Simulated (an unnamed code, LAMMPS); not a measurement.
## Relaxing glassy 65SiO2-8Al2O3-2FeO-14MgO-6CaO-2Na2O-2TiO2 (mol %) (144 atoms)

How does glassy 65SiO2-8Al2O3-2FeO-14MgO-6CaO-2Na2O-2TiO2 (mol %) (144 atoms) relax, and what do bonds, charges and levels look like afterwards?

Method: Kohn-Sham DFT, revPBE, PAW (set soft_2), plane waves, in the unnamed code.

## (1) Set-up

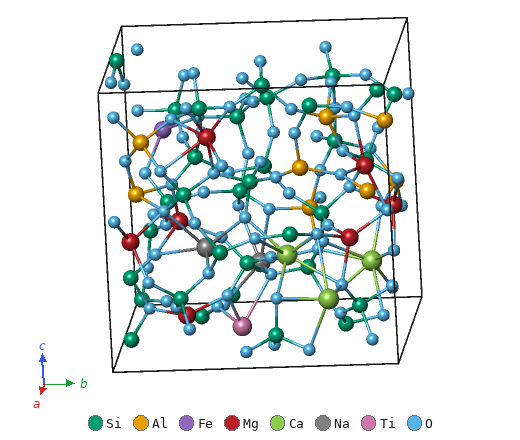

Start, viewed slightly off an axis; silicon teal, aluminium orange, iron purple, magnesium red, calcium green, sodium grey, titanium pink, oxygen blue. Bonds to atoms that aren't drawn are left out. Some periodic images of atoms are drawn too.

The cell holds 144 atoms: 32 Si, 8 Al, 1 Fe, 7 Mg, 3 Ca, 2 Na, 1 Ti and 90 O. Cell: a = 12.246 Å, b = 12.246 Å, c = 12.246 Å, α = 90.0°, β = 90.0°, γ = 90.0°. 144 atoms (32 Si, 8 Al, 1 Fe, 7 Mg, 3 Ca, 2 Na, 1 Ti, 90 O) placed at random at 2.49 g/cm³, melted at 3000 K for 20 ps at fixed volume with the Buckingham and Coulomb pair potential of Guillot and Sator (Geochim. Cosmochim. Acta 71, 1249 (2007)) with the boron terms of Wang et al. (J. Non-Cryst. Solids 498, 294 (2018)). Quenched from 3000 K to 300 K at 50 K/ps and fixed volume, held 10 ps at zero pressure, then minimised at fixed cell.

What the set-up can't give: The quench rate of 50 K/ps far exceeds what a furnace or splat quench reaches, so expect more defects and frozen-in strain than in a real sample. The network of bonds at the start is that of the classical potential that made the cell. Without a Hubbard term or exact exchange, open shells on Fe are likely too delocalised. The Brillouin zone is sampled at Γ only, in a cell whose shortest periodic width is 12 Å.

## (2) Single point at the start

A single point comes first, to see the forces before anything moves.

input.yaml

```yaml
crystal:
  lattice:
    - [12.24569, 0.0, 0.0]
    - [0.0, 12.24569, 0.0]
    - [0.0, 0.0, 12.24569]
  atoms:
    - { symbol: Si, position: [0.49921, 0.44323, 0.2576] }
    - { symbol: Si, position: [0.56074, 0.03881, 0.23163] }
    - { symbol: Si, position: [0.90342, 0.56865, 0.09205] }
    - { symbol: Si, position: [0.01127, 0.33963, 0.03092] }
    [... 134 atom lines left out ...]
    - { symbol: O, position: [0.79453, 0.79704, 0.23963] }
    - { symbol: O, position: [0.25227, 0.89968, 0.38869] }
    - { symbol: O, position: [0.27771, 0.23617, 0.88356] }
    - { symbol: O, position: [0.93809, 0.30852, 0.50946] }
    - { symbol: O, position: [0.94805, 0.67469, 0.82404] }
    - { symbol: O, position: [0.78062, 0.36888, 0.64949] }
magnetization:
  spin_polarized: true
kpoints:
  mp_grid: { grid: [1, 1, 1] }
hamiltonian:
  xc: revpbe
scf:
  occupations: { method: fermi_dirac, width: 0.025 }
  lower_state_search: "off"
output:
  forces: true
```

Command:

```
$ dft run input.yaml --threads 4 --pin off --max-ram 8192MiB --backend cpu --events-out ev --progress --plain --runs-dir out
```

The job ended after 2.6 min (4 threads of Arm Neoverse V1, shared host; peak memory 5.1 GiB; 10 min of CPU time).

The run gave:

* free energy: -104978.7207 eV
* free energy per atom: -729.0189 eV/atom
* SCF cycles: 24
* r.m.s. force component: 0.8141 eV/Å
* longest force: 3.256 eV/Å
* Fermi energy: 5.988 eV
* total moment: -4 μB
* absolute moment: 4.068 μB

The r.m.s. force component of 0.81 eV/Å sets the starting point.

Neighbours are counted within 2.08 Å (O-Si), 2.27 Å (O-Al), 2.73 Å (O-Mg), 3.18 Å (O-Ca), 3.09 Å (O-Na), 2.62 Å (O-Fe), 2.64 Å (O-Ti).

Length of the force by element and coordination:

```tsv
element	coordination	atoms	mean length of the force (eV/Å)	spread	least	most
Al	all	8	1.69	0.543	0.860	2.46
Al	4	7	1.75	0.549	0.860	2.46
Al	5	1	1.22	0	1.22	1.22
Ca	all	3	1.66	0.858	0.444	2.27
Ca	6	1	0.444	0	0.444	0.444
Ca	7	2	2.26	0.0054	2.26	2.27
Fe	all	1	0.953	0	0.953	0.953
Mg	all	7	1.15	0.292	0.780	1.69
Mg	4	4	1.15	0.195	0.982	1.48
Mg	5	2	0.901	0.122	0.780	1.02
Mg	6	1	1.69	0	1.69	1.69
Na	all	2	0.562	0.283	0.278	0.845
Na	7	1	0.278	0	0.278	0.278
Na	8	1	0.845	0	0.845	0.845
O	all	90	0.915	0.416	0.189	2.15
O	2	39	0.775	0.346	0.189	1.69
O	3	43	0.999	0.412	0.295	2.02
O	4	8	1.15	0.510	0.571	2.15
Si	all	32	1.95	0.835	0.453	3.26
Ti	all	1	1.91	0	1.91	1.91
```

## (3) Relaxation

With the cell held, the atoms are moved downhill towards a nearby minimum.

input.yaml, as its differences from that of step 2:

```diff
@@ -18 +18,4 @@
   forces: true
+relax:
+  f_tol: 0.05
+  max_steps: 49
```

The job ended after 15 min (4 threads; peak memory 5.1 GiB; 59 min of CPU time).

Relaxation path:

```tsv
step	energy less that of the first step (eV)	largest force component (eV/Å)
1	0.0000	3.0688
2	-3.3823	2.0125
3	-5.5167	0.5834
4	-5.8486	0.4116
5	-6.0498	0.2325
6	-6.1520	0.1959
7	-6.2857	0.2824
8	-6.3575	0.1641
9	-6.4056	0.1309
10	-6.4331	0.3382
11	-6.4511	0.2277
12	-6.4641	0.0914
13	-6.4695	0.0711
14	-6.4752	0.0508
15	-6.4768	0.0217
```

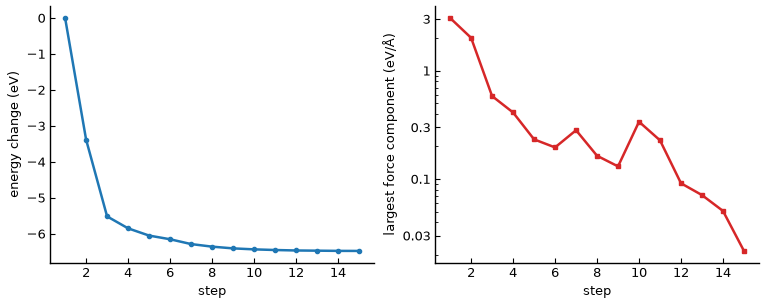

Energy and largest force along the relaxation.

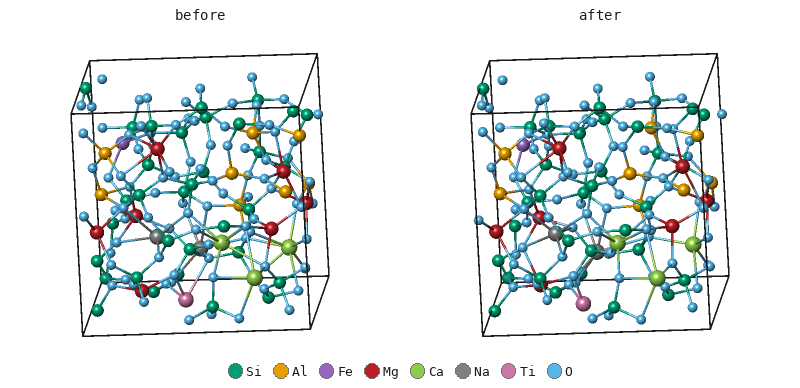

Before and after, at one scale. Bonds to atoms that aren't drawn are left out.

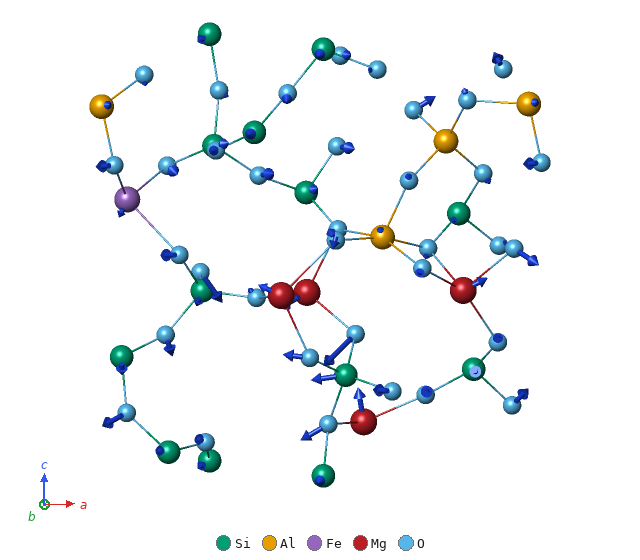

Displacements in the relaxation, exaggerated; the longest in the cell stands for 0.56 Å. Drawn is a slice 4 Å thick, seen along the normal of the ac plane. Bonds to atoms that aren't drawn are left out.

The atoms that moved most (Å):

```tsv
atom	dx	dy	dz	length
O137	-0.320	0.278	-0.362	0.557
O97	0.445	0.217	0.168	0.523
O83	0.226	0.112	-0.405	0.477
O139	-0.052	0.395	0.154	0.427
Na52	0.385	-0.159	-0.089	0.426
O138	0.226	0.100	-0.317	0.402
O74	0.179	-0.223	0.274	0.396
O81	0.226	-0.269	-0.142	0.379
```

The relaxation changed the energy by -45.0 meV/atom, and atoms moved by 0.22 Å r.m.s., 0.56 Å at most.

## (4) Distances and neighbours after relaxation

Bonds before and after, by the cutoffs listed below:

```tsv
pair	bonds before	bonds after	mean before (Å)	mean after (Å)	spread before (Å)	spread after (Å)
O-Si	128	128	1.633	1.639	0.018	0.035
O-Al	33	34	1.775	1.809	0.061	0.087
O-Mg	32	34	2.061	2.103	0.125	0.206
O-Ca	20	18	2.530	2.460	0.178	0.229
O-Na	10	9	2.639	2.454	0.114	0.110
O-Fe	5	5	2.206	2.141	0.051	0.100
O-Ti	6	5	2.054	1.906	0.223	0.028
```

Density 2.71 g/cm³, 12.75 Å³ an atom.

g(r), total and by pair (bins of 0.2 Å):

```tsv
r (Å)	total	O-O	O-Si	O-Al	O-Mg	O-Ca	O-Na
1.50	0.40	0.00	1.43	0.00	0.00	0.00	0.00
1.70	3.39	0.00	10.68	6.01	0.00	0.00	0.00
1.90	0.70	0.00	0.00	4.09	5.21	0.00	0.00
2.10	0.26	0.00	0.00	0.49	2.12	1.20	0.00
2.30	0.20	0.00	0.00	0.00	1.11	3.07	2.26
2.50	0.54	0.96	0.00	0.00	0.55	2.60	3.24
2.70	1.85	4.60	0.00	0.00	0.16	0.73	0.59
2.90	0.78	1.13	0.09	0.25	0.27	0.66	0.95
3.10	1.00	0.89	0.40	0.20	0.12	0.81	1.31
3.30	0.89	0.86	0.83	0.73	0.53	0.00	0.76
3.50	0.95	0.73	0.97	1.80	1.05	0.44	0.33
3.70	1.04	0.82	1.54	1.57	1.27	0.59	1.19
3.90	0.93	0.53	1.59	0.61	1.20	1.62	0.53
4.10	1.23	0.80	1.88	1.81	1.51	1.28	1.44
4.30	1.15	0.69	1.73	1.38	1.56	1.01	0.66
4.50	0.99	0.83	0.89	1.56	1.26	1.06	0.81
4.70	1.01	1.16	0.68	0.73	1.27	1.48	2.01
4.90	1.03	1.41	0.63	0.84	0.73	1.02	1.52
5.10	1.06	1.48	0.65	0.51	0.63	0.73	0.78
5.30	0.97	1.15	0.72	0.83	0.70	1.35	1.02
5.50	0.91	1.02	0.87	0.71	0.84	0.54	0.94
5.70	0.96	0.90	0.99	1.09	0.89	0.59	0.50
5.90	1.05	1.00	1.11	1.17	1.07	0.79	0.93
```

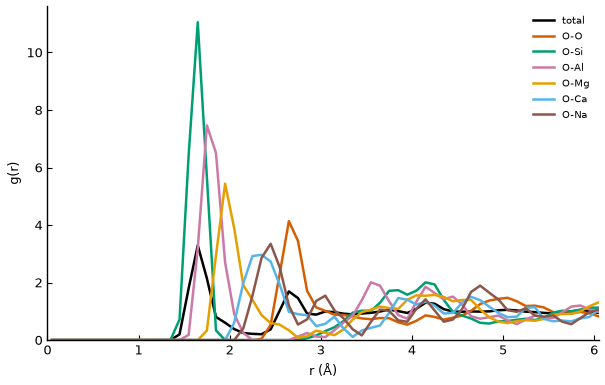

Pair distribution functions, lightly smoothed.

Bonds by pair of elements; cutoffs follow the first minimum of g(r), held within bounds set by covalent radii, and pairs that aren't listed don't count as bonded:

```tsv
pair A-B	cutoff (Å)	bonds	mean length (Å)	spread (Å)	shortest (Å)	B about A	A about B
O-Si	2.12	128	1.64	0.035	1.56	1.42	4
O-Al	2.38	34	1.81	0.087	1.70	0.378	4.25
O-Mg	2.75	34	2.10	0.206	1.88	0.378	4.86
O-Ca	3.02	18	2.46	0.229	2.11	0.2	6
O-Na	2.77	9	2.45	0.11	2.23	0.1	4.5
O-Fe	2.63	5	2.14	0.1	2.02	0.056	5
O-Ti	2.64	5	1.91	0.028	1.86	0.056	5
```

How many atoms have how many bonded neighbours:

```tsv
element	mean	2	3	4	5	6
Al	4.25	0	0	6	2	0
Ca	6	0	0	0	0	3
Fe	5	0	0	0	1	0
Mg	4.86	0	0	2	4	1
Na	4.5	0	0	1	1	0
O	2.59	43	41	6	0	0
Si	4	0	0	32	0	0
Ti	5	0	0	0	1	0
```

Bond angles (no mean is given where the spread exceeds 20°):

```tsv
angle	count	mean (°)	spread (°)
O-Si-O	192	109	5
O-Mg-O	67	-	-
O-Al-O	56	108	18.3
O-Ca-O	45	-	-
Si-O-Si	44	139	14.5
```

Oxygen atoms by the number of network formers (Si, P, Ge, B, Al, As, Ga) bound to them:

```tsv
network formers bound to O	O atoms	per cent
0	0	0
1	21	23.3
2	66	73.3
3	3	3.3
```

Network units: each former by its oxygen neighbours and how many of them bridge to another former:

```tsv
former	O neighbours	bridging O	atoms
Si	4	1	1
Si	4	2	1
Si	4	3	14
Si	4	4	16
Al	4	4	6
Al	5	4	2
```

Bond length by coordination (bonds to H left out):

```tsv
element	coordination	atoms	mean bond length (Å)
Al	4	6	1.77
Al	5	2	1.90
Mg	4	2	1.99
Mg	5	4	2.12
Mg	6	1	2.22
Na	4	1	2.49
Na	5	1	2.42
O	2	43	1.66
O	3	41	1.92
O	4	6	2.09
```

Rings of the network by King's shortest-path rule, up to 12 atoms, one path for each pair of neighbours; H, halogens, alkali and alkaline-earth atoms are left out, and the last column divides by all other atoms, bonded or not:

```tsv
ring size (atoms)	rings	per network atom
4	3	0.023
6	9	0.068
8	13	0.098
10	24	0.182
12	13	0.098
```

First main peaks of g(r), for some of the pairs, lie near 2.7 Å (O-O), 1.6 Å (O-Si), 1.8 Å (O-Al), 2.0 Å (O-Mg), 2.3 Å (O-Ca) and 2.5 Å (O-Na). Counting bonds as in the table, 75 % of Al atoms have 4, all Ca atoms have 6, all Fe atoms have 5 and 57 % of Mg atoms have 5 bonded neighbours. The O-Si-O angle averages 109° with a spread of 5°. Counting bonds to Si and Al alone, not to Fe and Ti, 73 % of the oxygens join two of these atoms and 23 % one; 3 % join three. The commonest Si unit has 4 oxygens, 4 of them shared with other formers (16 of 32 atoms). Rings of 10 atoms are the most common (39 % of those counted); sizes run from 4 to 12, where the search stops.

## (5) Single point at the relaxed geometry

The electronic structure is read at the final geometry, in a run of its own.

input.yaml

```yaml
crystal:
  lattice:
    - [12.24569, 0.0, 0.0]
    - [0.0, 12.24569, 0.0]
    - [0.0, 0.0, 12.24569]
  atoms:
    - { symbol: Si, position: [0.51432, 0.44945, 0.2548] }
    - { symbol: Si, position: [0.53527, 0.04209, 0.2278] }
    - { symbol: Si, position: [0.90202, 0.57404, 0.08917] }
    - { symbol: Si, position: [0.01031, 0.35361, 0.03444] }
    [... 134 atom lines left out ...]
    - { symbol: O, position: [0.7903, 0.82928, 0.2522] }
    - { symbol: O, position: [0.24043, 0.91036, 0.39343] }
    - { symbol: O, position: [0.28091, 0.23663, 0.88128] }
    - { symbol: O, position: [0.94068, 0.31035, 0.51036] }
    - { symbol: O, position: [0.95275, 0.65368, 0.81997] }
    - { symbol: O, position: [0.78309, 0.37019, 0.65523] }
magnetization:
  spin_polarized: true
kpoints:
  mp_grid: { grid: [1, 1, 1] }
hamiltonian:
  xc: revpbe
scf:
  occupations: { method: fermi_dirac, width: 0.025 }
  lower_state_search: "off"
output:
  forces: true
  stress: true
  populations: intrinsic
  dos:
    method: { smearing: { sigma: 0.15 } }
    de: 0.1
    projected: { site_lists: { Al: [Al], Ca: [Ca], Fe: [Fe], Mg: [Mg], Na: [Na] } }
  eigenvalues: true
  write_density: true
  write_potential: true
  volumetric_format: npy
  elf: true
```

Elapsed: 2.9 min, on 4 threads; peak memory 5 GiB; 12 min of CPU time.

The run gave:

```yaml
free_energy: -104985.1975 eV
free_energy_per_atom: -729.0639 eV/atom
scf_cycles: 21
pressure: 4.135 GPa
r_m_s_force_component: 0.00593 eV/Å
longest_force: 0.02926 eV/Å
fermi_energy: 6.24 eV
spacing_of_highest_filled_and_lowest_empty_level: 0.7165 eV
total_moment: -4 μB
absolute_moment: 4.069 μB
```

Intrinsic-atomic-orbital charges by element and coordination:

```tsv
element	coordination	atoms	mean charge (e)	spread	least	most
Al	all	8	1.32	0.0592	1.22	1.39
Al	4	6	1.34	0.0385	1.27	1.39
Al	5	2	1.23	0.0109	1.22	1.24
Ca	all	3	1.78	0.01	1.77	1.79
Fe	all	1	1.26	0	1.26	1.26
Mg	all	7	1.66	0.0147	1.63	1.67
Mg	4	2	1.64	0.0126	1.63	1.65
Mg	5	4	1.66	0.0094	1.65	1.67
Mg	6	1	1.67	0	1.67	1.67
Na	all	2	0.817	0.036	0.781	0.853
Na	4	1	0.853	0	0.853	0.853
Na	5	1	0.781	0	0.781	0.781
O	all	90	-0.961	0.104	-1.29	-0.801
O	2	43	-0.918	0.0773	-1.16	-0.801
O	3	41	-0.985	0.101	-1.25	-0.841
O	4	6	-1.10	0.110	-1.29	-0.946
Si	all	32	1.71	0.0416	1.61	1.78
Ti	all	1	1.43	0	1.43	1.43
```

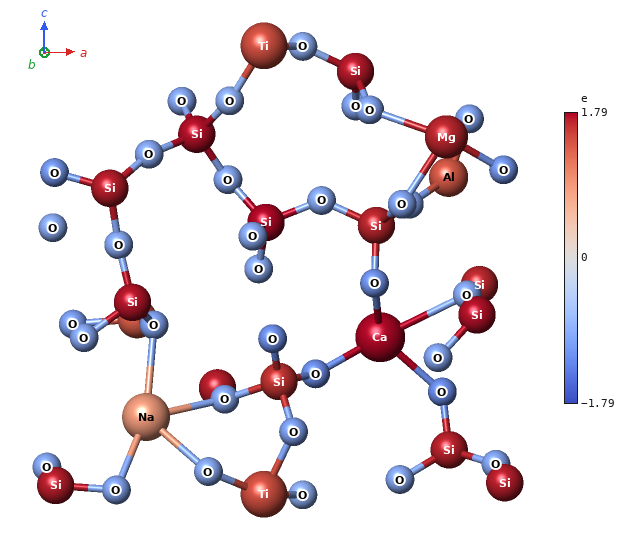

Atoms coloured by intrinsic-atomic-orbital charge. Drawn is a slice 4 Å thick, seen along the normal of the ac plane. Bonds to atoms that aren't drawn are left out.

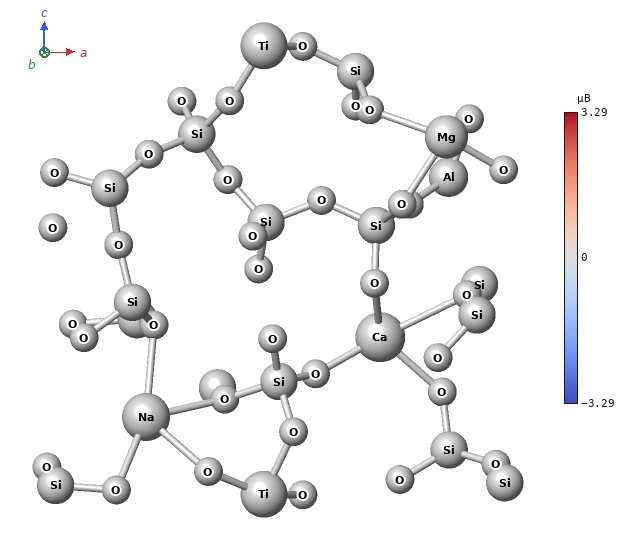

Atoms coloured by their magnetic moment. Drawn is a slice 4 Å thick, seen along the normal of the ac plane. Bonds to atoms that aren't drawn are left out.

Magnetic moments by element and coordination:

```tsv
element	coordination	atoms	mean moment (μB)	spread	least	most
Al	all	8	-2.0e-4	3.0e-4	-8.0e-4	0
Al	4	6	-2.0e-4	3.0e-4	-8.0e-4	0
Al	5	2	-2.0e-4	2.0e-4	-3.0e-4	0
Ca	all	3	0	0	0	0
Fe	all	1	-3.29	0	-3.29	-3.29
Mg	all	7	0	0	-1.0e-4	0
Mg	4	2	0	1.0e-4	-1.0e-4	0
Mg	5	4	0	0	0	0
Mg	6	1	0	0	0	0
Na	all	2	0	0	0	0
Na	4	1	0	0	0	0
Na	5	1	0	0	0	0
O	all	90	-0.0026	0.0098	-0.0589	0
O	2	43	-3.0e-4	8.0e-4	-0.0047	0
O	3	41	-0.0036	0.0122	-0.0589	0
O	4	6	-0.0119	0.017	-0.0429	-1.0e-4
Si	all	32	-1.0e-4	3.0e-4	-0.0017	0
Ti	all	1	0	0	0	0
```

Density of states as counts of states in windows of 1 eV (from the Fermi level), total and the larger projections:

```tsv
from (eV)	to (eV)	total up	total down
-10	-9	10.8	10.9
-9	-8	19.8	19.9
-8	-7	23.9	24.2
-7	-6	31.0	31.1
-6	-5	44.5	44.8
-5	-4	53.4	53.3
-4	-3	48.1	48.7
-3	-2	20.4	23.0
-2	-1	2.9	3.9
-1	0	1.0	0.0
0	1	3.2	0.6
1	2	4.4	3.2
2	3	1.4	1.2
3	4	6.8	7.0
4	5	16.7	16.9
```

Between -26 and -10 eV lie 241 more states.

The stored curve holds about 756 of the 838 electrons; the rest, give or take the few that broadening carries across the Fermi level, lie in deeper levels below its range.

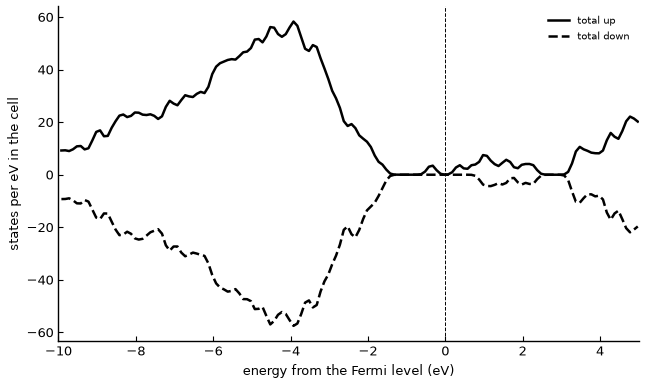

Total and projected density of states, with the broadening of the input. Down spins are drawn downwards.

Not all projections were asked for or kept, so they needn't add up to the total.

The levels nearest the highest filled one (over half full), pooled over k-points and spins:

```tsv
level less the highest filled one (eV)	occupation
-1.53	1
-1.53	1
-1.42	1
-1.29	1
-1.29	1
0	1
0.717	0
1.07	0
1.36	0
1.36	0
1.37	0
1.59	0
```

Mean intrinsic-atomic-orbital charges: Al +1.32, Ca +1.78, Fe +1.26, Mg +1.66, Na +0.82, O -0.96 e. The cell holds a total moment of -4.00 μB.

## (6) What came out

```json
{
 "energy change in the relaxation": "-44.98 meV/atom",
 "r.m.s. displacement": "0.218 Å",
 "largest displacement": "0.557 Å",
 "free energy per atom": "-729.0639 eV/atom",
 "pressure": "4.135 GPa",
 "r.m.s. force component": "0.00593 eV/Å",
 "gap (highest filled to lowest empty level)": "0.7165 eV",
 "wall time of the 3 DFT runs": "20 min"
}
```

**Reading.** Relaxation lowers the energy by 45.0 meV/atom and moves atoms by 0.22 Å r.m.s.; the r.m.s. force component goes from 0.81 to 0.0059 eV/Å. By the final cutoffs 5 of 234 bonded pairs parted and 4 joined. From the first step to the last the energy fell by 6.477 eV, and the largest move was 0.56 Å (O137). The O-Na bonds go from 2.639 Å (spread 0.114) to 2.454 Å (spread 0.110), and their number from 10 to 9. Counting bonds as in the table, 75 % of Al atoms have 4, all Ca atoms have 6, all Fe atoms have 5 and 57 % of Mg atoms have 5 bonded neighbours. Counting bonds to Si and Al alone, not to Fe and Ti, 73 % of the oxygens join two of these atoms and 23 % one; 3 % join three. Filled and empty levels are parted by 0.717 eV (at Γ alone); a semilocal functional tends to put such gaps too low. In a disordered cell it changes from sample to sample, and tail or defect levels can set it. The cell holds a total moment of -4.00 μB.

**Limits.** In the spin-polarised runs the search for a state of lower energy was switched off. The network of bonds at the start is that of the classical potential that made the cell; in DFT 5 of its 234 bonded pairs passed out of the cutoffs and 4 came within them. The run was spin polarised, started with a moment on one atom, ending at -4.0 μB in the cell; that starting order needn't be the real material's, and it bears on forces, charges and levels. With open d shells in the cell, the gap can be one between d levels of these ions, not the gap of the host. The pressure of 4.1 GPa means that a free cell would grow at this level.

[Logs are printed without paths, hosts, clocks, repeated set-up lines and the standing remarks that a program may print on its own settings, such as how far it seeks lower states.]

[Hosts, paths, dates, database ids (printed as entryN), source tags and the programs' standing remarks are cut or masked in the printed files.]
